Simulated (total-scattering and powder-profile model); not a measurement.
# How small crystallites broaden the lines of LiCr₄InS₈

LiCr₄InS₈, trigonal, space group R3m (No. 160), with a = 7.139 Å and c = 18.111 Å (computed by DFT). The lines were simulated for Cu Kα₁ and Kα₂ radiation with everything equal but the crystallites: large ones, ones of 100 nm and 5 nm, and ones with a microstrain of 0.2 %. The left panel shows the shape that the simulation gives one line, without its neighbours; the right one shows the widths of all lines. All widths are those of the Kα₁ line alone; the Kα₂ line beside it widens the peak that is measured.

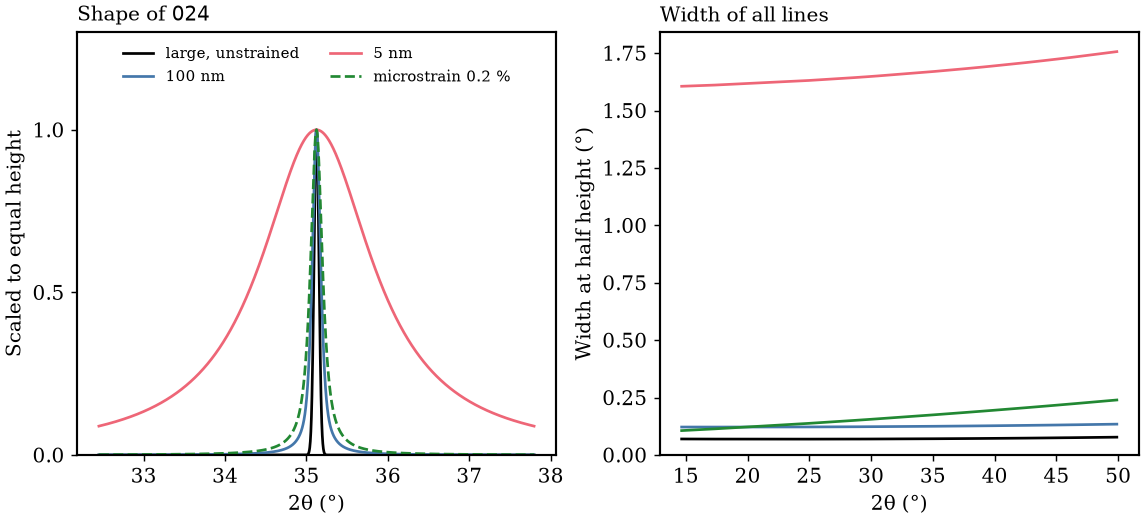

(024) at 35.1° is 0.071° wide for large, unstrained crystallites, which is the instrument's share, and 1.670° for crystallites of 5 nm. Scherrer's formula D = 0.9λ/(β cos θ), with the difference of 1.600° as β, gives 5.2 nm, close to the 5 nm put in. Microstrain, a spread of the lattice constants, broadens lines by 4ε tan θ and so acts most at high angles (0.106° to 0.240° wide over this range at 0.2 %), while the size broadens them by 1/cos θ, nearly evenly at low angles. That difference tells the two apart. The run says nothing on whether this crystal structure is the stable one.
